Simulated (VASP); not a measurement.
**Which magnetic order does Cr2FeS4 (Daubreelite) take?**

Is Cr2FeS4 (Daubreelite) a ferromagnet or an antiferromagnet at this level? The start is a cell from a database of measured crystal structures.

Calculated with VASP 6.6.1; PBE, DFT+U (Cr d 3.5 eV, Fe d 4.5 eV), spin-polarised, from parallel moments; plane waves and PAW (Cr_pv, Fe, S), in the first sound run; inputs show where later runs differ.

## (1) Set-up

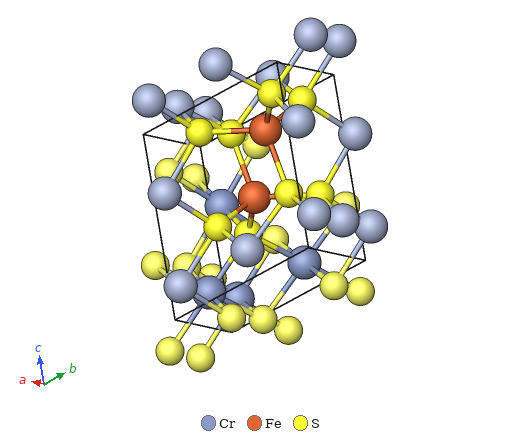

The starting structure, seen slightly off an axis (chromium light blue, iron orange, sulfur yellow). Some periodic images of atoms are drawn too.

## (2) Magnetic order, start order ferro

Each run starts from other signs of the moments at the same geometry and cutoff; gentle mixing helps it keep them. Any wave vector in a name is a fraction of the reciprocal vectors of the first cell as typed.

The input, INCAR:

```
SYSTEM = Cr2FeS4
PREC = Normal
ENCUT = 350
EDIFF = 1E-06
NELM = 150
ISMEAR = -1
SIGMA = 0.05
LREAL = .FALSE.
ALGO = Normal
GGA = PE
NBANDS = 78
ISPIN = 2
MAGMOM = 3 3 3 3 4 4 0 0 0 0 0 0 0 0
LDAU = .TRUE.
LDAUTYPE = 2
LDAUL = 2 2 -1
LDAUU = 3.5 4.5 0
LDAUJ = 0 0 0
LDAUPRINT = 1
LASPH = .TRUE.
LMAXMIX = 4
LORBIT = 11
LWAVE = .FALSE.
LCHARG = .TRUE.
KPAR = 4
AMIX = 0.2
BMIX = 1E-04
AMIX_MAG = 0.8
BMIX_MAG = 1E-04
```

The input, POSCAR:

```
Cr2FeS4
1.0
    0.0000000000      4.9881500000      4.9881500000
    4.9881500000      0.0000000000      4.9881500000
    4.9881500000      4.9881500000      0.0000000000
Cr Fe S
4 2 8
Direct
    0.1250000000      0.1250000000      0.1250000000
    0.6250000000      0.1250000000      0.1250000000
    0.1250000000      0.1250000000      0.6250000000
    0.1250000000      0.6250000000      0.1250000000
    0.7500000000      0.7500000000      0.7500000000
    0.5000000000      0.5000000000      0.5000000000
    0.8845400000      0.8845400000      0.8845400000
    0.9036200000      0.3654600000      0.3654600000
    0.8845400000      0.8845400000      0.3463800000
    0.3654600000      0.9036200000      0.3654600000
    0.3463800000      0.8845400000      0.8845400000
    0.3654600000      0.3654600000      0.3654600000
    0.8845400000      0.3463800000      0.8845400000
    0.3654600000      0.3654600000      0.9036200000
```

The input, KPOINTS:

```
Automatic mesh
0
Gamma
4 4 4
0 0 0
```

The projector-augmented-wave data sets are Cr_pv, Fe and S (PBE family, release 64).

On the command line:

```console
> mpirun -np 4 vasp_std
```

Log:

```text
[banner, memory and clock lines left out]
running    4 mpi-ranks, on    1 nodes
 distrk:  each k-point on    1 cores,    4 groups
 distr:  one band on    1 cores,    1 groups

 POSCAR found type information on POSCAR CrFeS
 POSCAR found :  3 types and      14 ions
 LDA part: xc-table for (Slater+PW92), standard interpolation
 POSCAR, INCAR and KPOINTS ok, starting setup
 FFT: planning ... GRIDC
 FFT: planning ... GRID_SOFT
 FFT: planning ... GRID
 WAVECAR not read
 entering main loop
       N       E                     dE             d eps       ncg     rms          rms(c)
DAV:   1     0.103371679787E+04    0.10337E+04   -0.44189E+04  2912   0.109E+03
DAV:   2     0.425358123015E+02   -0.99118E+03   -0.93373E+03  2608   0.347E+02
DAV:   3    -0.818873498432E+02   -0.12442E+03   -0.11903E+03  2994   0.128E+02
DAV:   4    -0.887544674066E+02   -0.68671E+01   -0.68135E+01  3096   0.335E+01
DAV:   5    -0.890837963584E+02   -0.32933E+00   -0.32907E+00  3624   0.719E+00    0.361E+01
DAV:   6    -0.801890057175E+02    0.88948E+01   -0.46476E+01  3486   0.578E+01    0.303E+01
DAV:   7    -0.810945385366E+02   -0.90553E+00   -0.12390E+01  3436   0.230E+01    0.194E+01
DAV:   8    -0.817480545220E+02   -0.65352E+00   -0.13340E+00  3094   0.580E+00    0.153E+01
DAV:   9    -0.819350677907E+02   -0.18701E+00   -0.67222E-01  3412   0.860E+00    0.668E+00
DAV:  10    -0.821203786640E+02   -0.18531E+00   -0.18348E-01  3380   0.289E+00    0.164E+00
DAV:  11    -0.821305903475E+02   -0.10212E-01   -0.25332E-02  3634   0.145E+00    0.795E-01
DAV:  12    -0.821349474375E+02   -0.43571E-02   -0.11509E-02  3154   0.394E-01    0.407E-01
DAV:  13    -0.821373967756E+02   -0.24493E-02   -0.30323E-03  3176   0.253E-01    0.265E-01
DAV:  14    -0.821379067356E+02   -0.50996E-03   -0.45038E-04  3026   0.110E-01    0.187E-01
DAV:  15    -0.821389035919E+02   -0.99686E-03   -0.63683E-04  3584   0.186E-01    0.955E-02
DAV:  16    -0.821389725134E+02   -0.68922E-04   -0.15825E-04  3016   0.491E-02    0.571E-02
DAV:  17    -0.821390004149E+02   -0.27901E-04   -0.34894E-05  3280   0.234E-02    0.239E-02
DAV:  18    -0.821390039771E+02   -0.35622E-05   -0.21101E-05  3304   0.221E-02    0.102E-02
DAV:  19    -0.821390044345E+02   -0.45744E-06   -0.32297E-06  2266   0.771E-03
   1 F= -.82139004E+02 E0= -.82093145E+02  d E =-.917197E-01  mag=    19.9982
```

Wall time 53 s (4 MPI ranks of AMD EPYC 7R43, shared host); peak memory 1 GiB; 3.5 min of CPU time.

Lines that name or quote the potential files are left out of all logs, and their timing lines are given in words.

Parts of OUTCAR (step 2):

```text
ion  position               nearest neighbor table
   1  0.125  0.125  0.125-   8 2.40   9 2.40  10 2.40  11 2.40  13 2.40  14 2.40
   2  0.625  0.125  0.125-   7 2.40  12 2.40  10 2.40   9 2.40  13 2.40  14 2.40
   3  0.125  0.125  0.625-   7 2.40  12 2.40  10 2.40  11 2.40   8 2.40  13 2.40
   4  0.125  0.625  0.125-   7 2.40  12 2.40   9 2.40  11 2.40   8 2.40  14 2.40
   5  0.750  0.750  0.750-   9 2.32  11 2.32  13 2.32   7 2.32
   6  0.500  0.500  0.500-   8 2.32  10 2.32  14 2.32  12 2.32
   7  0.885  0.885  0.885-   5 2.32   3 2.40   4 2.40   2 2.40
   8  0.904  0.365  0.365-   6 2.32   1 2.40   4 2.40   3 2.40
   9  0.885  0.885  0.346-   5 2.32   1 2.40   4 2.40   2 2.40
  10  0.365  0.904  0.365-   6 2.32   1 2.40   3 2.40   2 2.40
  11  0.346  0.885  0.885-   5 2.32   1 2.40   4 2.40   3 2.40
  12  0.365  0.365  0.365-   6 2.32   3 2.40   4 2.40   2 2.40
  13  0.885  0.346  0.885-   5 2.32   1 2.40   3 2.40   2 2.40
  14  0.365  0.365  0.904-   6 2.32   1 2.40   4 2.40   2 2.40

  LATTYP: Found a face centered cubic cell.
 ALAT       =     9.9763000000

 Subroutine GETGRP returns: Found 48 space group operations
 (whereof 24 operations were pure point group operations)

The static configuration has the point symmetry T_d .
 The point group associated with its full space group is O_h .

 Found      8 irreducible k-points:

   k-points           NKPTS =      8   k-points in BZ     NKDIM =      8   number of bands    NBANDS=     78

   dimension x,y,z NGX =    32 NGY =   32 NGZ =   32
   dimension x,y,z NGXF=    64 NGYF=   64 NGZF=   64

   ENCUT  =  350.0 eV  25.72 Ry    5.07 a.u.  10.76 10.76 10.76*2*pi/ulx,y,z

   NELECT =     112.0000    total number of electrons

 k-points in reciprocal lattice and weights: Automatic mesh
   0.00000000  0.00000000  0.00000000       0.016
   0.25000000  0.00000000  0.00000000       0.125
   0.50000000  0.00000000  0.00000000       0.062
   0.25000000  0.25000000  0.00000000       0.094
   0.50000000  0.25000000  0.00000000       0.375
  -0.25000000  0.25000000  0.00000000       0.188
   0.50000000  0.50000000  0.00000000       0.047
  -0.25000000  0.50000000  0.25000000       0.094

atom =   1  type =  1  l = 2

 onsite density matrix

spin component  1

  0.9149 -0.0023 -0.0093 -0.0023 -0.0000
 -0.0023  0.9149  0.0047 -0.0023 -0.0081
 -0.0093  0.0047  0.4117  0.0047  0.0000
 -0.0023 -0.0023  0.0047  0.9149  0.0081
 -0.0000 -0.0081  0.0000  0.0081  0.4117

spin component  2

  0.0306 -0.0012 -0.0025 -0.0012  0.0000
 -0.0012  0.0306  0.0013 -0.0012 -0.0022
 -0.0025  0.0013  0.1960  0.0013 -0.0000
 -0.0012 -0.0012  0.0013  0.0306  0.0022
  0.0000 -0.0022 -0.0000  0.0022  0.1960

 occupancies and eigenvectors

  o =  0.0281  v =  0.0000  0.0000  0.0000  0.0000  0.0000 -0.5774 -0.5774  0.0000 -0.5774  0.0000      0.0000  0.0000  0.0000  0.0000  0.0000  0.0000  0.0000  0.0000  0.0000  0.0000
  o =  0.0317  v =  0.0000  0.0000  0.0000  0.0000  0.0000  0.4552  0.3593  0.0104 -0.8145  0.0155      0.0000  0.0000  0.0000  0.0000  0.0000  0.0000  0.0000  0.0000  0.0000  0.0000
  o =  0.0317  v =  0.0000  0.0000  0.0000  0.0000  0.0000  0.6777 -0.7330  0.0155  0.0554 -0.0104      0.0000  0.0000  0.0000  0.0000  0.0000  0.0000  0.0000  0.0000  0.0000  0.0000
  o =  0.1961  v =  0.0000  0.0000  0.0000  0.0000  0.0000  0.0023  0.0119 -0.1539 -0.0142 -0.9879      0.0000  0.0000  0.0000  0.0000  0.0000  0.0000  0.0000  0.0000  0.0000  0.0000
  o =  0.1961  v =  0.0000  0.0000  0.0000  0.0000  0.0000 -0.0151  0.0096  0.9879  0.0055 -0.1539      0.0000  0.0000  0.0000  0.0000  0.0000  0.0000  0.0000  0.0000  0.0000  0.0000
  o =  0.4114  v = -0.0184  0.0085 -0.9986  0.0100 -0.0477  0.0000  0.0000  0.0000  0.0000  0.0000      0.0000  0.0000  0.0000  0.0000  0.0000  0.0000  0.0000  0.0000  0.0000  0.0000
  o =  0.4114  v = -0.0009  0.0164 -0.0477 -0.0155  0.9986  0.0000  0.0000  0.0000  0.0000  0.0000      0.0000  0.0000  0.0000  0.0000  0.0000  0.0000  0.0000  0.0000  0.0000  0.0000
  o =  0.9103  v = -0.5774 -0.5774  0.0000 -0.5774 -0.0000  0.0000  0.0000  0.0000  0.0000  0.0000      0.0000  0.0000  0.0000  0.0000  0.0000  0.0000  0.0000  0.0000  0.0000  0.0000
  o =  0.9174  v =  0.5408  0.2591 -0.0150 -0.7999 -0.0169  0.0000  0.0000  0.0000  0.0000  0.0000      0.0000  0.0000  0.0000  0.0000  0.0000  0.0000  0.0000  0.0000  0.0000  0.0000
  o =  0.9174  v =  0.6114 -0.7741 -0.0169  0.1627  0.0150  0.0000  0.0000  0.0000  0.0000  0.0000      0.0000  0.0000  0.0000  0.0000  0.0000  0.0000  0.0000  0.0000  0.0000  0.0000

atom =   2  type =  1  l = 2

 onsite density matrix

spin component  1

  0.9149  0.0023  0.0093 -0.0023  0.0000
  0.0023  0.9149  0.0047  0.0023 -0.0081
  0.0093  0.0047  0.4117 -0.0047  0.0000
 -0.0023  0.0023 -0.0047  0.9149 -0.0081
  0.0000 -0.0081  0.0000 -0.0081  0.4117

spin component  2

  0.0306  0.0012  0.0025 -0.0012 -0.0000
  0.0012  0.0306  0.0013  0.0012 -0.0022
  0.0025  0.0013  0.1960 -0.0013  0.0000
 -0.0012  0.0012 -0.0013  0.0306 -0.0022
 -0.0000 -0.0022  0.0000 -0.0022  0.1960

 occupancies and eigenvectors

  o =  0.0281  v =  0.0000  0.0000  0.0000  0.0000  0.0000 -0.5774  0.5774 -0.0000 -0.5774 -0.0000      0.0000  0.0000  0.0000  0.0000  0.0000  0.0000  0.0000  0.0000  0.0000  0.0000
  o =  0.0317  v =  0.0000  0.0000  0.0000  0.0000  0.0000 -0.0766  0.6656  0.0018  0.7422  0.0186      0.0000  0.0000  0.0000  0.0000  0.0000  0.0000  0.0000  0.0000  0.0000  0.0000
  o =  0.0317  v =  0.0000  0.0000  0.0000  0.0000  0.0000 -0.8128 -0.4727  0.0186  0.3400 -0.0018      0.0000  0.0000  0.0000  0.0000  0.0000  0.0000  0.0000  0.0000  0.0000  0.0000
  o =  0.1961  v =  0.0000  0.0000  0.0000  0.0000  0.0000  0.0000 -0.0132  0.0000 -0.0132  0.9998      0.0000  0.0000  0.0000  0.0000  0.0000  0.0000  0.0000  0.0000  0.0000  0.0000
  o =  0.1961  v =  0.0000  0.0000  0.0000  0.0000  0.0000 -0.0153 -0.0076 -0.9998  0.0076  0.0000      0.0000  0.0000  0.0000  0.0000  0.0000  0.0000  0.0000  0.0000  0.0000  0.0000
  o =  0.4114  v =  0.0184  0.0101 -0.9984 -0.0084  0.0525  0.0000  0.0000  0.0000  0.0000  0.0000      0.0000  0.0000  0.0000  0.0000  0.0000  0.0000  0.0000  0.0000  0.0000  0.0000
  o =  0.4114  v = -0.0010  0.0155  0.0525  0.0164  0.9984  0.0000  0.0000  0.0000  0.0000  0.0000      0.0000  0.0000  0.0000  0.0000  0.0000  0.0000  0.0000  0.0000  0.0000  0.0000
  o =  0.9103  v = -0.5774  0.5774 -0.0000 -0.5774 -0.0000  0.0000  0.0000  0.0000  0.0000  0.0000      0.0000  0.0000  0.0000  0.0000  0.0000  0.0000  0.0000  0.0000  0.0000  0.0000
[...]
o =  0.5078  v =  0.0000  0.0000  0.0000  0.0000  0.0000  0.0000 -0.0000 -1.0000  0.0000 -0.0029      0.0000  0.0000  0.0000  0.0000  0.0000  0.0000  0.0000  0.0000  0.0000  0.0000
  o =  0.9504  v =  0.0000  0.0000  0.5218  0.0000  0.8531  0.0000  0.0000  0.0000  0.0000  0.0000      0.0000  0.0000  0.0000  0.0000  0.0000  0.0000  0.0000  0.0000  0.0000  0.0000
  o =  0.9504  v =  0.0000 -0.0000 -0.8531  0.0000  0.5218  0.0000  0.0000  0.0000  0.0000  0.0000      0.0000  0.0000  0.0000  0.0000  0.0000  0.0000  0.0000  0.0000  0.0000  0.0000
  o =  0.9648  v =  0.0000 -0.5382  0.0000  0.8428 -0.0000  0.0000  0.0000  0.0000  0.0000  0.0000      0.0000  0.0000  0.0000  0.0000  0.0000  0.0000  0.0000  0.0000  0.0000  0.0000
  o =  0.9648  v =  0.0000  0.8428 -0.0000  0.5382  0.0000  0.0000  0.0000  0.0000  0.0000  0.0000      0.0000  0.0000  0.0000  0.0000  0.0000  0.0000  0.0000  0.0000  0.0000  0.0000
  o =  0.9648  v =  1.0000  0.0000  0.0000  0.0000  0.0000  0.0000  0.0000  0.0000  0.0000  0.0000      0.0000  0.0000  0.0000  0.0000  0.0000  0.0000  0.0000  0.0000  0.0000  0.0000

 average (electrostatic) potential at core
       1 -71.0374       2 -71.0375       3 -71.0375       4 -71.0375       5 -44.5108
       6 -44.5108       7 -85.7181       8 -85.7181       9 -85.7181      10 -85.7181
      11 -85.7181      12 -85.7181      13 -85.7181      14 -85.7181

 E-fermi :   5.5509

 spin component 1
 k-point     1 :       0.0000    0.0000    0.0000
  band No.  band energies     occupation
    ...
     62       3.6306      1.00000
     63       3.6308      1.00000
     64       5.3168      0.99082
     65       5.3168      0.99082
     66       5.3168      0.99082
     67       7.8223      0.00000
     68       7.8225      0.00000
     69       7.8226      0.00000
     70       7.8803      0.00000
     71       7.8806      0.00000
    ...

 k-point     2 :       0.2500    0.0000    0.0000
  band No.  band energies     occupation
    ...
     62       3.8914      1.00000
     63       3.8915      1.00000
     64       4.6234      1.00000
     65       5.2275      0.99845
     66       5.2275      0.99845
     67       7.3805      0.00000
     68       7.4051      0.00000
     69       7.4053      0.00000
     70       7.5727      0.00000
     71       7.6162      0.00000
    ...

 k-point     3 :       0.5000    0.0000    0.0000
  band No.  band energies     occupation
    ...
     62       4.0411      1.00000
     63       4.4715      1.00000
     64       4.4716      1.00000
     65       4.8567      1.00000
     66       4.8568      1.00000
     67       7.0581      0.00000
     68       7.1802      0.00000
     69       7.1802      0.00000
     70       7.2875      0.00000
     71       7.2878      0.00000
    ...

 k-point     4 :       0.2500    0.2500    0.0000
  band No.  band energies     occupation
    ...
     62       3.8632      1.00000
     63       3.9131      1.00000
     64       4.4832      1.00000
     65       5.1682      0.99953
     66       5.1682      0.99953
     67       7.0630      0.00000
     68       7.1331      0.00000
     69       7.1331      0.00000
     70       7.2060      0.00000
     71       7.7785      0.00000
    ...

 k-point     5 :       0.5000    0.2500    0.0000
  band No.  band energies     occupation
    ...
     62       4.0396      1.00000
     63       4.3126      1.00000
     64       4.3219      1.00000
     65       4.8255      1.00000
     66       4.9009      1.00000
     67       6.7678      0.00000
     68       6.8451      0.00000
     69       6.8935      0.00000
     70       7.1636      0.00000
     71       7.3990      0.00000
    ...

 k-point     6 :      -0.2500    0.2500    0.0000
  band No.  band energies     occupation
    ...
     62       3.9934      1.00000
     63       4.0791      1.00000
     64       4.2978      1.00000
     65       4.9024      1.00000
     66       5.0369      0.99997
     67       7.1235      0.00000
     68       7.1472      0.00000
     69       7.1945      0.00000
     70       7.2102      0.00000
     71       7.3238      0.00000
    ...

  Total        9.3206441      9.3206441      9.3206441      0.0000000      0.0000000      0.0000000
  in kB       60.1600235     60.1600235     60.1600235      0.0000000      0.0000000      0.0000000
  external PRESSURE =      60.1600235 kB  Pullay stress =       0.0000000 kB

  energy-cutoff  :      350.00
  volume of cell :      248.23
      direct lattice vectors                 reciprocal lattice vectors
     0.000000000  4.988150000  4.988150000    -0.100237563  0.100237563  0.100237563
     4.988150000  0.000000000  4.988150000     0.100237563 -0.100237563  0.100237563
     4.988150000  4.988150000  0.000000000     0.100237563  0.100237563 -0.100237563

 POSITION                                       TOTAL-FORCE (eV/Angst)
 -----------------------------------------------------------------------------------
      1.24704      1.24704      1.24704         0.000000      0.000000      0.000000
      1.24704      3.74111      3.74111         0.000000      0.000000      0.000000
      3.74111      3.74111      1.24704         0.000000      0.000000      0.000000
      3.74111      1.24704      3.74111         0.000000      0.000000      0.000000
      7.48222      7.48222      7.48222         0.000000      0.000000      0.000000
      4.98815      4.98815      4.98815         0.000000      0.000000      0.000000
      8.82444      8.82444      8.82444        -0.125677     -0.125677     -0.125677
      3.64594      6.33036      6.33036         0.125677     -0.125677     -0.125677
      6.14001      6.14001      8.82444         0.125677      0.125677     -0.125677
      6.33036      3.64594      6.33036        -0.125677      0.125677     -0.125677
      8.82444      6.14001      6.14001        -0.125677      0.125677      0.125677
      3.64594      3.64594      3.64594         0.125677      0.125677      0.125677
      6.14001      8.82444      6.14001         0.125677     -0.125677      0.125677
      6.33036      6.33036      3.64594        -0.125677     -0.125677      0.125677
 -----------------------------------------------------------------------------------
    total drift:                                0.000000      0.000000      0.000000

  FREE ENERGIE OF THE ION-ELECTRON SYSTEM (eV)
  ---------------------------------------------------
  free  energy   TOTEN  =       -82.1390044345 eV

  energy  without entropy=      -82.0472847414  energy(sigma->0) =      -82.09314459

 total charge
# of ion       s       p       d       tot
------------------------------------------
    1        0.291   6.295   4.026  10.612
    2        0.291   6.295   4.026  10.612
    3        0.291   6.295   4.026  10.612
    4        0.291   6.295   4.026  10.612
    5        0.378   0.418   6.071   6.867
    6        0.378   0.418   6.071   6.867
    7        1.324   2.460   0.000   3.784
    8        1.324   2.460   0.000   3.784
    9        1.324   2.460   0.000   3.784
   10        1.324   2.460   0.000   3.784
   11        1.324   2.460   0.000   3.784
   12        1.324   2.460   0.000   3.784
   13        1.324   2.460   0.000   3.784
   14        1.324   2.460   0.000   3.784
--------------------------------------------------
tot         12.517  45.692  28.246  86.455

 magnetization (x)
# of ion       s       p       d       tot
------------------------------------------
    1        0.044   0.050   3.076   3.170
    2        0.044   0.050   3.076   3.170
    3        0.044   0.050   3.076   3.170
    4        0.044   0.050   3.076   3.170
    5        0.035   0.060   3.494   3.589
    6        0.035   0.060   3.494   3.589
    7       -0.005  -0.076   0.000  -0.081
    8       -0.005  -0.076   0.000  -0.081
    9       -0.005  -0.076   0.000  -0.081
   10       -0.005  -0.076   0.000  -0.081
   11       -0.005  -0.076   0.000  -0.081
   12       -0.005  -0.076   0.000  -0.081
   13       -0.005  -0.076   0.000  -0.081
   14       -0.005  -0.076   0.000  -0.081
--------------------------------------------------
tot          0.209  -0.291  19.290  19.209

[... 6 further parts left out ...]
```

The magnetic state follows from one typed start and may not be the lowest. The k-mesh is coarse for a metal.

Numbers from this step:

```
electronic cycles                                 : 19
electrons                                         : 112
free energy (TOTEN)                               : -82.1390 eV
energy at zero smearing                           : -82.0931 eV
Fermi energy                                      : 5.551 eV
moment of the cell, from the last line of the log : 20 μB
metallic                                          : yes
```

Spin moment in the PAW sphere by atom:

```
atom  spin moment in the PAW sphere (μB)
 Cr1                                3.17
 Cr2                                3.17
 Cr3                                3.17
 Cr4                                3.17
 Fe5                                3.59
 Fe6                                3.59
  S7                               -0.08
  S8                               -0.08
  S9                               -0.08
 S10                               -0.08
 S11                               -0.08
 S12                               -0.08
 S13                               -0.08
 S14                               -0.08
```

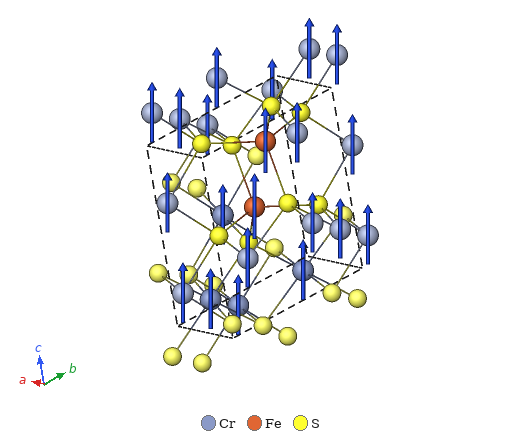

Spin moment in the PAW sphere as arrows, the longest 3.59 μB. Up and down stand for the sign. Arrows give size and sign along the axis of quantisation, drawn up and down the page. Some periodic images of atoms are drawn too.

Force by atom:

```
atom  x (eV/Å)  y (eV/Å)  z (eV/Å)   size
 Cr1     0.000     0.000     0.000  0.000
 Cr2     0.000     0.000     0.000  0.000
 Cr3     0.000     0.000     0.000  0.000
 Cr4     0.000     0.000     0.000  0.000
 Fe5     0.000     0.000     0.000  0.000
 Fe6     0.000     0.000     0.000  0.000
  S7    -0.126    -0.126    -0.126  0.218
  S8     0.126    -0.126    -0.126  0.218
  S9     0.126     0.126    -0.126  0.218
 S10    -0.126     0.126    -0.126  0.218
 S11    -0.126     0.126     0.126  0.218
 S12     0.126     0.126     0.126  0.218
 S13     0.126    -0.126     0.126  0.218
 S14    -0.126    -0.126     0.126  0.218
```

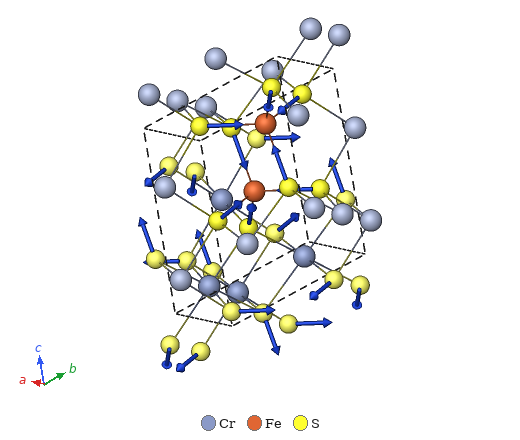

Force as arrows, the longest 0.218 eV/Å. Some periodic images of atoms are drawn too.

(Continued in part 2 of 3.)

[Lines on the potential files, build, host, timing and source positions are cut from VASP's logs without a mark.]

[Logs are printed without paths, hosts, clocks, repeated set-up lines and the standing remarks that a program may print on its own settings, such as how far it seeks lower states.]

[Hosts, paths, dates, database ids (printed as entryN), source tags and the programs' standing remarks are cut or masked in the printed files.]

[Runs that stopped without an error message from VASP are left out.]

[In band tables of VASP the shares of atoms and orbitals are scaled to a sum of 1 inside the atoms' spheres.]
